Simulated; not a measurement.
**V_N (site 2) in Be3N2 (P6_3/mmc): charge-transition levels and formation energies**

Charge states of V_N (site 2) in Be3N2 (P6_3/mmc), set against the band edges. Model: a cell of 120 host atoms with 1 N taken out.

Method: place-levels on PBEsol runs: charge-transition levels and formation energies with image-charge correction and potential alignment at the atomic sites.

### 1. The structure

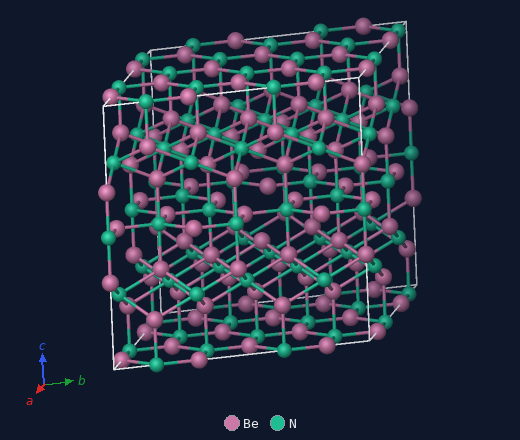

The starting structure, seen slightly off an axis (beryllium pink, nitrogen teal). Some periodic images of atoms are drawn too.

The cell holds 119 atoms: 72 Be and 47 N. Cell: a = 9.829 Å, b = 9.829 Å, c = 9.710 Å, α = 90.0°, β = 90.0°, γ = 120.0°. It derives from Be3N2 (space group P6_3/mmc). Nearest the centre at fractional (0.500, 0.667, 0.750): Be106 at 1.64 Å, Be48 at 1.64 Å, Be107 at 1.64 Å, Be97 at 1.67 Å, Be94 at 1.67 Å, N118 at 2.84 Å, N30 at 2.84 Å, N119 at 2.84 Å.

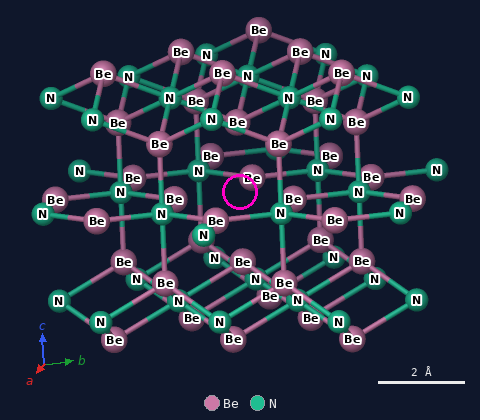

The atoms within 5 Å of the centre. A ring marks the centre wherever it is empty.

The host's dielectric constants go in as inputs: (4.54, 4.54, 5.47) for the electrons alone, (11.71, 11.71, 32.82) with the ions, from a response run on this crystal (DFPT, PBEsol) at that run's own cell.

The cell's shortest repeat is 9.7 Å.

### 2. The runs of each charge state

Levels follow from differences of total energies between charge states, each relaxed by itself.

Each atom starts 0.05 Å or so off its site in a random direction: a symmetric start keeps its symmetry, and would miss off-centre moves and Jahn–Teller distortions. Forces are taken at one point at (¼, ¼, ¼). The cell holds 1 electron fewer than the neutral one, with a uniform background that keeps it neutral on the whole.

The sampling was tested on the host first: at the k-points planned (1x1x1 shifted 0.25 0.25 0.25) its energy lies -0.001 eV an atom from the dense-mesh value, under the bound of 0.02 eV set for this test; that bounds the host's error, not the defect's.

One of the inputs; charge, spin and start change from state to state.

Input file qp1.relax/input.yaml:

```yaml
crystal:
  lattice:
    - [4.25594168, 2.45716908, 0.0]
    - [-4.25594168, 2.45716908, 0.0]
    - [0.0, 0.0, 9.71005664]
  atoms:
    - { symbol: Be, position: [0.0, 0.66666667, 0.07824696] }
    - { symbol: Be, position: [0.33333333, 0.33333333, 0.07824696] }
    - { symbol: Be, position: [0.66666667, 0.0, 0.07824696] }
    - { symbol: Be, position: [0.0, 0.33333333, 0.57824696] }
    - { symbol: Be, position: [0.33333333, 0.0, 0.57824696] }
    - { symbol: Be, position: [0.66666667, 0.66666667, 0.57824696] }
    - { symbol: Be, position: [0.0, 0.33333333, 0.92175304] }
    - { symbol: Be, position: [0.33333333, 0.0, 0.92175304] }
    - { symbol: Be, position: [0.66666667, 0.66666667, 0.92175304] }
    - { symbol: Be, position: [0.0, 0.66666667, 0.42175304] }
    - { symbol: Be, position: [0.33333333, 0.33333333, 0.42175304] }
    - { symbol: Be, position: [0.66666667, 0.0, 0.42175304] }
    - { symbol: Be, position: [0.0, 0.0, 0.25] }
    - { symbol: Be, position: [0.33333333, 0.66666667, 0.25] }
    - { symbol: Be, position: [0.66666667, 0.33333333, 0.25] }
    - { symbol: Be, position: [0.0, 0.0, 0.75] }
    - { symbol: Be, position: [0.33333333, 0.66666667, 0.75] }
    - { symbol: Be, position: [0.66666667, 0.33333333, 0.75] }
    - { symbol: "N", position: [0.0, 0.0, 0.0] }
    - { symbol: "N", position: [0.33333333, 0.66666667, 0.0] }
    - { symbol: "N", position: [0.66666667, 0.33333333, 0.0] }
    - { symbol: "N", position: [0.0, 0.0, 0.5] }
    - { symbol: "N", position: [0.33333333, 0.66666667, 0.5] }
    - { symbol: "N", position: [0.66666667, 0.33333333, 0.5] }
    - { symbol: "N", position: [0.0, 0.66666667, 0.25] }
    - { symbol: "N", position: [0.33333333, 0.33333333, 0.25] }
    - { symbol: "N", position: [0.66666667, 0.0, 0.25] }
    - { symbol: "N", position: [0.0, 0.33333333, 0.75] }
    - { symbol: "N", position: [0.33333333, 0.0, 0.75] }
    - { symbol: "N", position: [0.66666667, 0.66666667, 0.75] }
  supercell: [2, 2, 1]
  defects: [{ vacancy: 117 }]
total_charge: 1
basis:
  ecutwfc: 420
  xc_grid: 2
hamiltonian:
  xc: pbesol
kpoints:
  mp_grid: { grid: [1, 1, 1], shift: [0.25, 0.25, 0.25] }
scf:
  occupations: { method: fixed }
  max_iter: 100
output:
  forces: true
  charged_corrections:
    epsilon: [4.54, 4.54, 5.47]
    static_epsilon: [11.71, 11.71, 32.82]
relax:
  f_tol: 0.02
  max_steps: 80
  random_displacement: { amplitude: 0.05, seed: 573 }
checkpoint:
  write: "../qp1.relax.run"
  compress: false
  write_wavefunctions: true
  write_every: 100000
```

Command:

```console
$ dft run input.yaml --threads 4 --pin off --max-ram 7536MiB --backend cpu --events-out ev --progress --plain --runs-dir out
```

The relaxed structure is kept and the sampling changed to a 2×2×2 shifted mesh.

The run of this state that the levels use, under PBEsol:

Input file qp1.point/input.yaml:

```yaml
crystal:
  checkpoint: "../qp1.relax.run"
  host: checkpoint
total_charge: 1
basis:
  ecutwfc: 420
  xc_grid: 2
hamiltonian:
  xc: pbesol
kpoints:
  mp_grid: { grid: [2, 2, 2], shift: [0.5, 0.5, 0.5] }
scf:
  occupations: { method: fermi_dirac, width: 0.01 }
  max_iter: 100
output:
  forces: true
  eigenvalues: true
  charged_corrections:
    epsilon: [4.54, 4.54, 5.47]
    static_epsilon: [11.71, 11.71, 32.82]
    defect_position: [0.5, 0.666667, 0.75]
  eigenstates: { localisation: true }
  populations: true
  band_densities: [{ bands: [v1, v1] }, { bands: [c1, c1] }]
  write_density: true
  write_potential: true
  volumetric_format: npy
checkpoint:
  read: "../qp1.relax.run"
  write: "../qp1.point.run"
  compress: false
  write_wavefunctions: false
  write_every: 100000
```

Relaxations under PBEsol at one point at (¼, ¼, ¼); times on 4 threads of Arm Neoverse V2, shared host:

```tsv
charge	moment (μB)	occupations	outcome	steps	largest displacement against the far atoms (Å)	time
0	1	fixed	converged	6	0.20	2.6 min
+1	0	fixed	converged	10	0.23	1.9 min
+2	1	fixed	converged	8	0.40	3.9 min
+3	0	fixed	converged	12	0.55	2.8 min
```

Single points under PBEsol at a 2×2×2 shifted mesh; times on 4 threads of Arm Neoverse V2, shared host:

```tsv
charge	moment (μB)	occupations	outcome	time
0	1	fermi-dirac	converged	4.8 min
+1	0	fermi-dirac	converged	2 min
+2	1	fermi-dirac	converged	3.9 min
+3	0	fermi-dirac	converged	1.9 min
```

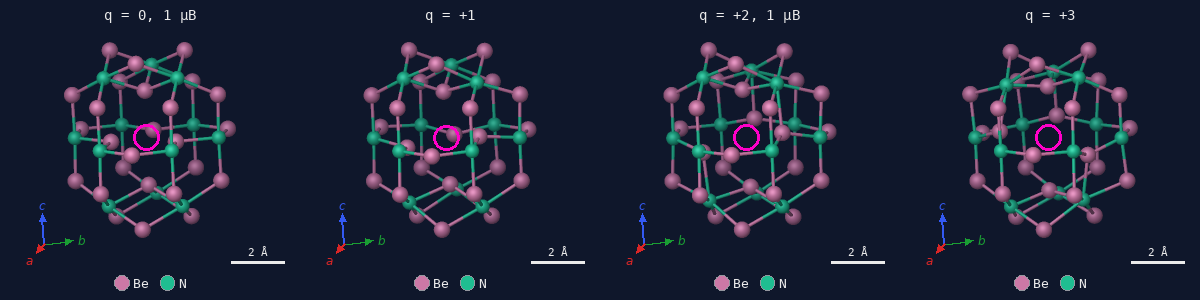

The structures near the centre after relaxation with PBEsol, by charge. A ring marks the centre wherever it is empty.

Distances (Å) from the ideal centre to the nearest atoms after relaxation with PBEsol:

```tsv
charge	moment (μB)	1.	2.	3.	4.	5.	6.
0	1	Be 1.44	Be 1.44	Be 1.45	Be 1.82	Be 1.83	N 2.77
+1	0	Be 1.62	Be 1.63	Be 1.63	Be 1.79	Be 1.79	N 2.80
+2	1	Be 1.81	Be 1.81	Be 1.82	Be 1.87	Be 1.91	N 2.76
+3	0	Be 1.99	Be 2.00	Be 2.00	Be 2.01	Be 2.05	N 2.75
```

### 3. place-levels, PBEsol

A charged cell interacts with its images and the background, and its potential has another zero than the host's. place-levels removes the first by a point-charge model, screened by the static dielectric constant since the ions have relaxed around the charge, and the second by comparing potentials at atoms far from the defect.

The host is a run of the defect-free crystal in the same cutoffs, grids and k-points, so that basis and sampling errors cancel in part in the differences. Its band edges come from a run of the primitive cell that searches the zone for them. The host is run in a cell of 30 atoms on a matching mesh. Chemical potentials are energies per atom of N (N2 molecule), run with the same functional and cutoff.

Input file levels.point.yaml:

```yaml
host:
  run: host.point.run
  levels_from: { run: edges.point.run }
states: [q0_M1.point.run, qp1.point.run, qp2_M1.point.run, qp3.point.run]
geometry_from:
  q0_M1.point.run: q0_M1.relax.run
  qp1.point.run: qp1.relax.run
  qp2_M1.point.run: qp2_M1.relax.run
  qp3.point.run: qp3.relax.run
  host.point.run: host.relax.run
chemical_potentials:
  "N":
    energy: -378.471758
    dataset: "<sha256 of the dataset>"
epsilon: [4.54, 4.54, 5.47]
static_epsilon: [11.71, 11.71, 32.82]
vertical:
  - { from: qp1.point.run, to: qp1.point_neutral.run }
  - { from: qp2_M1.point.run, to: qp2_M1.point_neutral.run }
  - { from: qp3.point.run, to: qp3.point_neutral.run }
```

Command:

```console
$ dft place-levels levels.point.yaml -- --threads 4 --pin off --max-ram 7536MiB
```

Numbers of over 12 decimals in the logs are rounded to 6 here.

Log:

```text
[... repeated set-up lines and file paths are left out, and long positions are rounded to six places ...]
(+3/+2) 0.056 eV above the valence edge, 3.191 eV under the conduction edge
(+2/+1) 0.221 eV above the valence edge, 3.027 eV under the conduction edge
(+1/0) 2.839 eV above the valence edge, 0.408 eV under the conduction edge
formation energy of charge +3: +2.667 eV with the Fermi level at the valence edge
formation energy of charge +2: +2.724 eV with the Fermi level at the valence edge
formation energy of charge +1: +2.944 eV with the Fermi level at the valence edge
formation energy of charge 0: +5.783 eV with the Fermi level at the valence edge
vertical +1 to 0: no energy, since no alignment is typed
  the change from vertical[0].from (qp1.point.run) to vertical[0].to (qp1.point_neutral.run): by its potential at epsilon [4.54, 4.54, 5.47] it stands at 0.497 0.664 0.752, with an rms radius of about 3.3 Å (1.7 1.7 2.3 Å across the planes of the cell's [...]
vertical +2 to 0: no energy, since no alignment is typed
  the change from vertical[1].from (qp2_M1.point.run) to vertical[1].to (qp2_M1.point_neutral.run): by its potential at epsilon [4.54, 4.54, 5.47] it stands at 0.500 0.666 0.758, with an rms radius of about 3.3 Å (1.8 1.8 2.0 Å across the planes of the cell's [...]
vertical +3 to 0: no energy, since no alignment is typed
  the change from vertical[2].from (qp3.point.run) to vertical[2].to (qp3.point_neutral.run): by its potential at epsilon [4.54, 4.54, 5.47] it stands at 0.499 0.666 0.766, with an rms radius of about 2.8 Å (1.6 1.6 1.8 Å across the planes of the cell's [...]
  edges by pbesol of host.levels_from (edges.point.run), its mesh sampled to repeats of 29.13 Å (the valence edge +0.143 eV and the conduction edge -0.627 eV from those of the host's own run), gap 3.247 eV; the host is sampled to repeats of 19.66 Å
  the defect's cells are sampled to repeats of 19.66 Å, like sampling
  charge +3: -24449.3887 eV with its correction of +1.051 eV, at epsilon [11.71, 11.71, 32.82], aligned at sites: -0.0224 eV, mean over 63 atomic sites at or beyond 4.86 Å from the defect at [0.5000, 0.6667, 0.7500], with +0.091613 for the charge's moments [...]
  charge +2: -24441.3775 eV with its correction of +0.282 eV, at epsilon [11.71, 11.71, 32.82], aligned at sites: -0.1076 eV, mean over 63 atomic sites at or beyond 4.86 Å from the defect at [0.5000, 0.6667, 0.7500], with +0.000000 for the charge's moments [...]
  charge +1: -24433.2019 eV with its correction of +0.027 eV, at epsilon [11.71, 11.71, 32.82], aligned at sites: -0.0976 eV, mean over 63 atomic sites at or beyond 4.86 Å from the defect at [0.5000, 0.6667, 0.7500], with +0.000000 for the charge's moments [...]
  charge 0: +0.000 eV for its dipole among its images, +0.000 omitted
  of states[3] (qp3.point.run): it parts from the run at its places by a charge that spreads by about 1.6 Å along one vector (1.5 Å or more is wide), by its potential at epsilon [4.54, 4.54, 5.47], taken for that of held ions (one typed too small widens it), [...]
  of states[2] (qp2_M1.point.run): it parts from the run at its places by a charge that spreads by about 1.8 Å along one vector (1.5 Å or more is wide), by its potential at epsilon [4.54, 4.54, 5.47], taken for that of held ions (one typed too small widens [...]
  of states[1] (qp1.point.run): it parts from the run at its places by a charge that spreads by about 2.3 Å along one vector (1.7 Å or more is wide), by its potential at epsilon [4.54, 4.54, 5.47], taken for that of held ions (one typed too small widens it), [...]
  of vertical[0].from (qp1.point.run): its displacements don't fall off away from the defect: farther atoms stand 0.041 Å off the host's places. [...]
  of vertical[0].to (qp1.point_neutral.run): its displacements don't fall off away from the defect: farther atoms stand 0.041 Å off the host's places. [...]
  of vertical[1].from (qp2_M1.point.run): its displacements don't fall off away from the defect: farther atoms stand 0.055 Å off the host's places. [...]
  vertical[1].to (qp2_M1.point_neutral.run): levels filled in part (TS 0.004 eV): its energy is of no whole electron's
  of vertical[1].to (qp2_M1.point_neutral.run): its displacements don't fall off away from the defect: farther atoms stand 0.055 Å off the host's places. [...]
  of vertical[2].from (qp3.point.run): its displacements don't fall off away from the defect: farther atoms stand 0.068 Å off the host's places. [...]
  vertical[2].to (qp3.point_neutral.run): levels filled in part (TS 0.005 eV): its energy is of no whole electron's
  of vertical[2].to (qp3.point_neutral.run): its displacements don't fall off away from the defect: farther atoms stand 0.068 Å off the host's places. [...]
```

It took 0.6 s on 4 threads of Arm Neoverse V2, shared host.

Under PBEsol the gap is 3.25 eV, (+3/+2) 0.06, (+2/+1) 0.22, (+1/0) 2.84 eV.

Levels between the charges placed, in eV above the valence top:

```tsv
	gap (eV)	(+3/+2)	(+2/+1)	(+1/0)
PBEsol	3.25	0.06	0.22	2.84
```

Corrections by state:

```tsv
charge	moment (μB)	image terms and alignment (eV)	band filling (eV)	ε used	over the lowest of its charge, as the program ranks them, band filling apart (eV)
+3	0.0	1.051	-	principal values (11.71, 11.71, 32.82)	0.000
+2	1.0	0.282	-	principal values (11.71, 11.71, 32.82)	0.000
+1	0.0	0.027	-	principal values (11.71, 11.71, 32.82)	0.000
0	1.0	0.000	-	-	0.000
```

The charged structures listed were also run neutral, and place-levels reads from each pair, by the potential or the spins, how wide the charge is by which they differ; that can be the carrier of either run.

```tsv
charge	rms radius (Å)	spread where it is widest against the cell (Å)	wide from (Å)	reading
+3	2.8	1.58	1.47	wide
+2	3.3	1.84	1.47	wide
+1	3.3	2.35	1.68	wide
```

The neutral runs of these pairs need not share the spin of the lowest neutral state, and very wide values only mean spread over the cell.

From the program's caveats on the states, each cut to its opening words:

- charge +3: it parts from the run at its places by a charge that spreads by about 1.6 Å along one vector (1.5 Å or more is wide), by its potential at epsilon [4.54, 4.54, [...]
- charge +3: its alignment with the host at atomic sites is doubtful: the mean over the far sites moves by -0.0643 eV from their farther parts to their nearer, more than [...]
- charge +3: the far atoms show a dipole or second moment of the defect's charge, for which the correction takes or leaves out 0.275 eV: further moments aren't read, and [...]
- charge +3: its displacements don't fall off away from the defect: farther atoms stand 0.068 Å off the host's places
- charge +2 (1 μB): it parts from the run at its places by a charge that spreads by about 1.8 Å along one vector (1.5 Å or more is wide), by its potential at epsilon [4.54, 4.54, [...]
- charge +2 (1 μB): its displacements don't fall off away from the defect: farther atoms stand 0.055 Å off the host's places
- charge +1: it parts from the run at its places by a charge that spreads by about 2.3 Å along one vector (1.7 Å or more is wide), by its potential at epsilon [4.54, 4.54, [...]
- charge +1: its displacements don't fall off away from the defect: farther atoms stand 0.041 Å off the host's places

Chemical potentials of the elements' reference phases, run alike. Formation energies (elemental references), with the Fermi level at the valence top and at the conduction bottom (gap 3.25 eV):

```tsv
charge	at valence top (eV)	at conduction bottom (eV)	correction included (eV)
+3	2.67	12.41	1.05
+2	2.72	9.22	0.28
+1	2.94	6.19	0.03
0	5.78	5.78	0.00
```

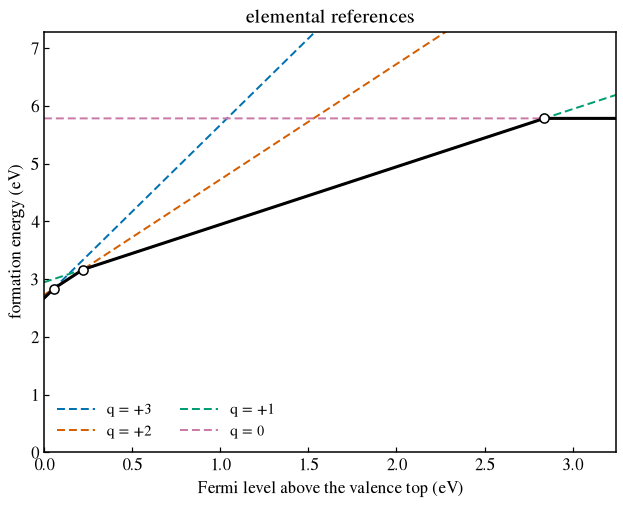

Formation energy against Fermi level; the thick line follows the lowest charge state and circles mark the transition levels.

### 4. Effect of the sampling

The relaxations' own energies give the levels at their sampling, for comparison.

Input file levels.relax_mesh.yaml:

```yaml
host:
  run: host.relax.run
  levels_from: { run: edges.relax.run }
states: [q0_M1.relax.run, qp1.relax.run, qp2_M1.relax.run, qp3.relax.run]
chemical_potentials:
  "N":
    energy: -378.471758
    dataset: "<sha256 of the dataset>"
```

Command:

```console
$ dft place-levels levels.relax_mesh.yaml -- --threads 4 --pin off --max-ram 7536MiB
```

Log:

```text
(+3/+2) 0.060 eV above the valence edge, 3.187 eV under the conduction edge
(+2/+1) 0.226 eV above the valence edge, 3.021 eV under the conduction edge
(+1/0) 2.839 eV above the valence edge, 0.408 eV under the conduction edge
formation energy of charge +3: +2.670 eV with the Fermi level at the valence edge
formation energy of charge +2: +2.731 eV with the Fermi level at the valence edge
formation energy of charge +1: +2.957 eV with the Fermi level at the valence edge
formation energy of charge 0: +5.796 eV with the Fermi level at the valence edge
  edges by pbesol of host.levels_from (edges.relax.run), its mesh sampled to repeats of 29.13 Å (the valence edge +0.273 eV and the conduction edge -1.053 eV from those of the host's own run), gap 3.247 eV; the host is sampled to repeats of 13.82 Å
[... the lines on each state left out ...]
```

Run time: 0.2 s. Hardware: 4 threads.

Levels between neighbouring charges, in eV above the valence top:

```tsv
	gap (eV)	(+3/+2)	(+2/+1)	(+1/0)
one point at (¼, ¼, ¼)	3.25	0.06	0.23	2.84
a 2×2×2 shifted mesh	3.25	0.06	0.22	2.84
```

Going from one point at (¼, ¼, ¼) to a 2×2×2 shifted mesh moves the levels that carry no band-filling term by up to 0.01 eV and formation energies against the elements by up to 0.01 eV.

(Part 1 of 2 ends here.)

[Logs are printed without paths, hosts, clocks, repeated set-up lines and the standing remarks that a program may print on its own settings, such as how far it seeks lower states.]

[Hosts, paths, dates, database ids (printed as entryN), source tags and the programs' standing remarks are cut or masked in the printed files.]

[Where a table of states has a column of steps, it counts the stored structures, which are thinned; the runs took as many ionic steps or more.]

[A defect's name tells the site on which it was built; relaxed atoms can leave that site.]

[For some hosts the program warned that the k-mesh of the response run may be too coarse for force constants and the static dielectric constant; such warnings are not shown here.]
